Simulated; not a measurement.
# GdRh: spin-wave dispersion

GdRh in the cubic space group Pm3̄m, a = 3.435 Å. Magnons computed with PBEsol with a Hubbard term (U − J = 6.0 eV on Gd, a chosen value on which the result depends), from exchange couplings between the atomic moments.

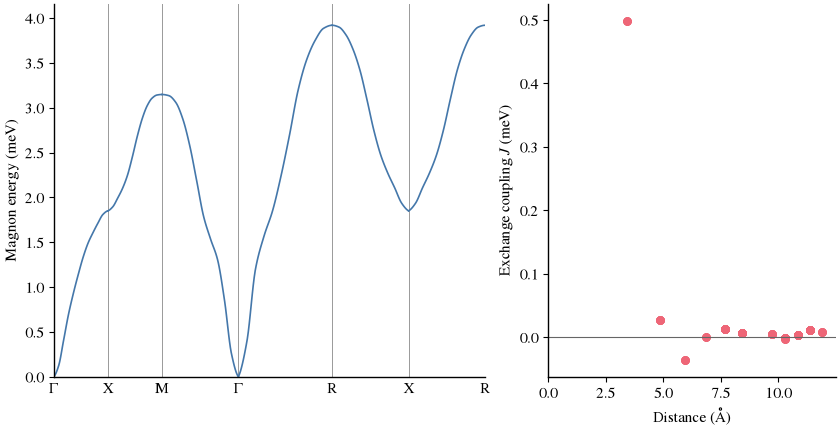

The order computed is ferromagnetic, with moments of 7.07 μB on Gd. Of the magnetic orders that were compared for this material it has the lowest energy; the real crystal may still order differently. The one branch reaches up to 3.9 meV, at R. The right-hand panel shows the strongest couplings. The largest, 0.5 meV between Gd atoms 3.44 Å apart, favours parallel moments. Energies are minus the sum of J e·e′ over all pairs, each counted twice, with unit vectors e. The calculation is adiabatic: no gap from magnetic anisotropy, and no damping, which in a metal can wash out the upper branches.

The run (SCF, exchange couplings and bands, from a saved state, PBEsol+U, spin-polarised, GdRh, 2 atoms, k-mesh 12×12×12, cutoff 420 eV) took 1.8 min on 4 threads of Arm Neoverse V2, shared host. The earlier runs whose files it reads are not counted.
